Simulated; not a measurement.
# Predicting a coupling of FePt3 (Isoferroplatinum) from a short series in isotropic strain

One exchange coupling of FePt3 (Isoferroplatinum) was computed for several values of isotropic strain. Fit a simple law to all rows but one, and predict the row left out.

Method: PBEsol; plane-wave spin-polarised DFT, collinear, PAW, exchange couplings from one run's states; PAW set soft_1.

In doubt: couplings from runs with rigid moments are approximate, which bears on exchange couplings and what follows from them.

### 1. Starting point

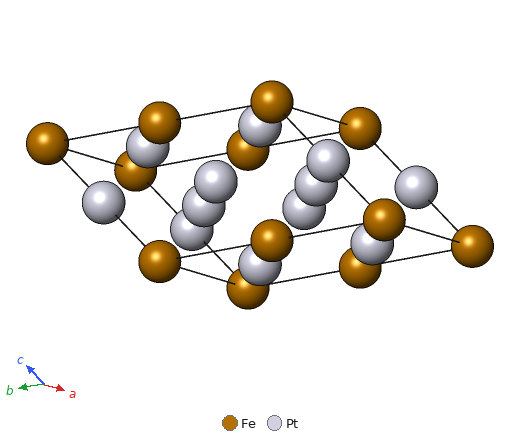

Start, viewed from a free direction; iron orange, platinum light grey. Some periodic images of atoms are drawn too.

### 2. The reference run

The input, input.yaml:

```yaml
crystal:
  lattice:
    - [3.864, 0.0, 0.0]
    - [0.0, 7.728, 0.0]
    - [0.0, 3.864, 3.864]
  atoms:
    - { symbol: Fe, position: [0.0, 0.0, 0.0], spin: 3.2 }
    - { symbol: Fe, position: [0.0, 0.5, 0.0], spin: -3.2 }
    - { symbol: Pt, position: [0.0, 0.0, 0.5] }
    - { symbol: Pt, position: [0.0, 0.5, 0.5] }
    - { symbol: Pt, position: [0.5, 0.75, 0.5] }
    - { symbol: Pt, position: [0.5, 0.25, 0.5] }
    - { symbol: Pt, position: [0.5, 0.25, 0.0] }
    - { symbol: Pt, position: [0.5, 0.75, 0.0] }
magnetization:
  spin_polarized: true
kpoints:
  mp_grid: { grid: [10, 5, 10] }
  band_path:
    path:
      - [0.0, 0.0, 0.0]
      - [0.0, -0.5, 0.0]
      - [0.0, -1.0, -0.5]
      - [0.0, 0.0, 0.0]
      - [-0.5, 0.0, 0.0]
      - [-0.5, -0.5, 0.0]
      - [-0.5, -1.0, -0.5]
    npoints: 11
hamiltonian:
  xc: pbesol
  pseudopotentials: { kind: paw, paw: { folder: soft_1 }, xc_functional: pbe }
scf:
  occupations: { method: fermi_dirac, width: 0.1 }
  lower_state_search: "off"
output:
  write_bands: true
  eigenstates:
    nscf_kmesh: { grid: [10, 5, 10] }
    top_band: c140
    exchange_couplings: { magnetic: [{ species: Fe }], moments: rigid }
checkpoint:
  read: ground.run
```

On the command line:

```
> dft run input.yaml --threads 4 --pin off --max-ram 8192MiB --backend cpu --events-out ev --progress --plain --runs-dir out
```

Numbers of over 12 decimals in the logs are rounded to 6 here.

Output:

```text
[...]
k-point 0 ↑: bands = [... 66 lower, 22.1541, 22.6365, 22.6538, 22.6538, 22.7054, 22.8558, 22.8558, 23.6272, ... 14 higher]
  k-point 1 ↑: bands = [... 66 lower, 21.9442, 22.0331, 22.0624, 22.6508, 22.6542, 22.7374, 22.8566, 23.0216, ... 14 higher]
  k-point 2 ↑: bands = [... 66 lower, 21.4512, 21.4862, 21.6946, 21.7134, 22.5557, 22.6145, 22.6551, 22.8173, ... 14 higher]
  k-point 71 ↓: bands = [... 66 lower, 20.9709, 21.2704, 21.2926, 21.6787, 21.8097, 22.4842, 22.5181, 22.7376, ... 14 higher]
[key lines of the parts left out:]
SCF converged after 2 iterations
Magnetization: 0.0000 μB (70.0000 up, 70.0000 down)
Free energy (F): -83211.724992 eV
Fermi energy:    22.042246 eV
```

The job ended after 2 min (4 threads of Arm Neoverse V2, shared host; peak memory 2.1 GiB).

The state is antiferromagnetic, the couplings are taken by the formula for rigid moments, and E = −Σ J_ij e_i·e_j over ordered pairs of unit vectors. The series follows the Fe–Fe pairs at 5.46 Å that are the strongest in this run (other pairs at that distance have -5.59 to -5.59 meV and are not followed). The other runs scale the cell and the atoms with it by 1 + ε, without relaxing, and converge the same order anew.

### 3. The series

| strain ε (%) | J (meV) | mean-field temperature (K) | largest moment (μB) | cheapest rotation on the mesh | gap |
| --- | --- | --- | --- | --- | --- |
| -4 | -11.61 | 489 | 2.95 | negative | none |
| -2 | -9.97 | 402 | 3.11 | negative | none |
| -1 | ? | ? | ? | ? | ? |
| 0 | -8.5 | 339 | 3.24 | negative | none |
| +1 | -7.844 | 315 | 3.29 | negative | none |
| +2 | -7.241 | 294 | 3.34 | negative | none |
| +4 | -6.178 | 260 | 3.42 | negative | none |

The cheapest rotation is the lowest energy of a small turn of the moments; a negative one marks a state that is not the lowest by its couplings. Wanted: J at strain ε = -1 %.

### 4. The fit

J is a net of several terms, and no law is assured; as a first guess try a power of the distance, |J| ∝ d^(−n), a straight line of ln|J| against ln(1 + ε): ln|J| = a + b ln(1 + ε), with n = −b.

| x = ln(1 + ε) | y = ln\|J\| | x − x̄ | y − ȳ | fit |
| --- | --- | --- | --- | --- |
| -0.04082 | 2.452 | -0.0421 | 0.327 | 2.458 |
| -0.02020 | 2.300 | -0.0215 | 0.174 | 2.295 |
| 0 | 2.140 | -0.00132 | 0.0147 | 2.136 |
| 0.009950 | 2.060 | 0.00863 | -0.0656 | 2.057 |
| 0.01980 | 1.980 | 0.0185 | -0.146 | 1.979 |
| 0.03922 | 1.821 | 0.0379 | -0.304 | 1.826 |

With x̄ = 0.001325 and ȳ = 2.125, least squares gives b = Σ(x − x̄)(y − ȳ)/Σ(x − x̄)² = -7.896 and a = ȳ − b x̄ = 2.136. At x = -0.01005 the line gives y = 2.215, so J = -9.16 meV.

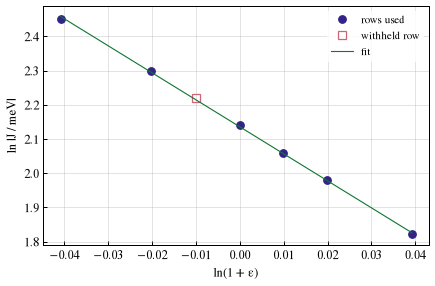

The straight-line fit, with the withheld run beside it.

### 5. Summary of results

- J predicted by the fit: -9.16 meV
- J of the withheld run: -9.21 meV
- mean-field temperature of the withheld run: 368 K
- largest moment of the withheld run: 3.18 μB
- its cheapest rotation and gap: negative, none

**Reading.** The fit predicts -9.16 meV, and the withheld run gave -9.21 meV: a miss of under 1 %. The line holds the rows used within 1 % of J. The mean exponent is n = 7.9; between neighbouring rows it runs from 7.4 to 8.2. In 7 of the 7 runs the program gave no Tyablikov temperature (state not lowest). In every row the state is not the lowest by its own couplings, so another order may lie lower. Where the cheapest rotation is negative the state is not the lowest by its own couplings, or nearly so, and the mean-field temperature can be that of another order; the fit is made on J alone. At constrained moments the reference run gives -8.53 meV for these pairs.

Caveats: Computed site moments are counted inside spheres whose size follows the cell. Couplings at rigid moments can miss size and sign. Atoms were strained with the cell and not relaxed. Temperatures are mean-field values for classical spins, which lie above the model's own transition. Against total energies, these couplings put the other orders at -6.3 meV («antiferro q=(0,0,1/2) +−», self-consistent 18), 103 meV («ferro +», self-consistent 81) and 91 meV («antiferro q=(1/2,1/2,1/2) +−», self-consistent 107) a magnetic atom above «antiferro q=(0,1/2,1/2) +−» (free energies at a smearing of 0.1 eV; pairs out to 10.9 Å, the last 1 Å of which moves the sums by up to 1.0e-4 meV; q in fractions of the reciprocal vectors of the smallest cell). The cell is a database entry; whether it is the phase that this substance takes at low temperature was not checked, so the results belong to this structure alone. The program's own search for lower states was off in the run that this rests on.

[Logs and program files are shortened in this print: banners, set-up blocks, solver, clock and traceback lines can be left out without a mark of their own.]

[Logs are printed without paths, hosts, clocks, repeated set-up lines and the standing remarks that a program may print on its own settings, such as how far it seeks lower states.]

[Hosts, paths, dates, database ids (printed as entryN), source tags and the programs' standing remarks are cut or masked in the printed files.]

[Where a cell is said to come from a database of computed structures, the database is the Materials Project.]
